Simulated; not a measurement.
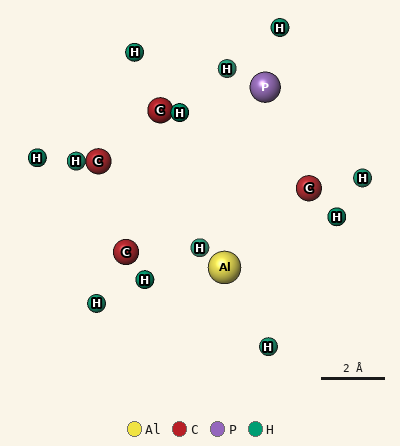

*The structure (ball-and-stick view, seen at a tilt).*

## Single-point calculation of C4H12AlP

System: C4H12AlP (C6H12 ring rod).
Method: RKS BLYP-d3bjatm/def2-SVPD.

Some settings of this run were made unusual or wrong on purpose. The geometry comes from this level: PBE-D4/def2-SVP.

Input
```yaml
crystal:
  periodic: [false, false, false]
  atoms:
    - {symbol: Al, position_ang: [-0.821917, -1.113816, 3.024095]}
    - {symbol: C, position_ang: [2.843130, -0.808767, -1.323253]}
    - {symbol: P, position_ang: [-1.605108, 3.049889, -1.277988]}
    - {symbol: C, position_ang: [-3.447944, 0.797197, 0.700492]}
    - {symbol: C, position_ang: [0.833587, 0.319380, -3.028157]}
    - {symbol: C, position_ang: [1.540894, -2.934768, 0.399854]}
    - {symbol: H, position_ang: [-2.641840, -2.945044, 4.398679]}
    - {symbol: H, position_ang: [0.874072, 0.809413, 4.881480]}
    - {symbol: H, position_ang: [4.361856, -1.930134, -2.605317]}
    - {symbol: H, position_ang: [4.004069, -0.066096, -0.096064]}
    - {symbol: H, position_ang: [-2.005668, 4.241166, -2.978910]}
    - {symbol: H, position_ang: [0.524769, 4.886237, 0.627534]}
    - {symbol: H, position_ang: [-4.846193, -0.478302, 0.221695]}
    - {symbol: H, position_ang: [-4.565228, 2.421777, 2.003552]}
    - {symbol: H, position_ang: [-0.181299, -0.370569, -4.045624]}
    - {symbol: H, position_ang: [2.110760, 1.984299, -3.625699]}
    - {symbol: H, position_ang: [0.408213, -4.292129, -0.173844]}
    - {symbol: H, position_ang: [2.427676, -4.045272, 1.885060]}
basis:
  gaussian: {orbitals: def2-SVPD}
hamiltonian: {xc: {name: BLYP}, dispersion: d3bjatm}
scf: {omitted_lower_state_checks: [starts]}
```

Command:
```bash
dft run in.yaml --threads 4 --pin off --events-out ev --progress --plain --max-ram 4787MiB
```

What the program printed
```
Functional definition: BLYP
  name "BLYP"
  cite "Becke, Phys. Rev. A 38, 3098 (1988) doi:10.1103/PhysRevA.38.3098"
  cite "Lee, Yang & Parr, Phys. Rev. B 37, 785 (1988) doi:10.1103/PhysRevB.37.785"
  parameter beta = 0.0042
  parameter a = 0.04918
  parameter b = 0.132
  parameter c = 0.2533
  parameter d = 0.349
  exchange = b88_x(beta = beta)
  correlation = lyp_c(a = a, b = b, c = c, d = d)
these checks for a lower state are left out or cut short: starts
1906 factors; their error is unknown
mean field evaluation 1: about -20142.9939 eV, gradient 5.2e1 eV
mean field evaluation 2: about -19523.6905 eV, gradient 2.3e2 eV
mean field evaluation 4: about -19703.2756 eV, gradient 1.9e2 eV
mean field evaluation 8: about -20164.9490 eV, gradient 1.4e0 eV
mean field -20164.89144019 eV, -741.0460921725 hartree, gradient 2.1e-5 eV, S^2 0.000000; 0 other end points of the search recorded, 0 dependent functions left out
reference -20164.89235705 eV, -741.0461258665 hartree; 32, 32 occupied and 192, 192 virtual orbitals, 1906 factors
Total energy: -20165.56622885 eV, -741.0708901985 hartree
Checks for a lower state left out: starts
```

Outcome

```tsv
quantity	value
outcome	converged
total energy	−20165.5662 eV
mean-field energy	−20164.8924 eV
dispersion energy	−0.6739 eV
SCF solution under orbital rotations	stable
hardware	4 threads of Arm Neoverse V2, 23 GiB of memory available, shared host
wall time	3.5 s (CPU time 13 s)
peak memory	0.53 GiB
```

Diagnosis

The input was spoiled on purpose: the coordinates are scaled as if typed in the wrong unit. The program still converged, but the numbers can't be taken as results for the intended system.
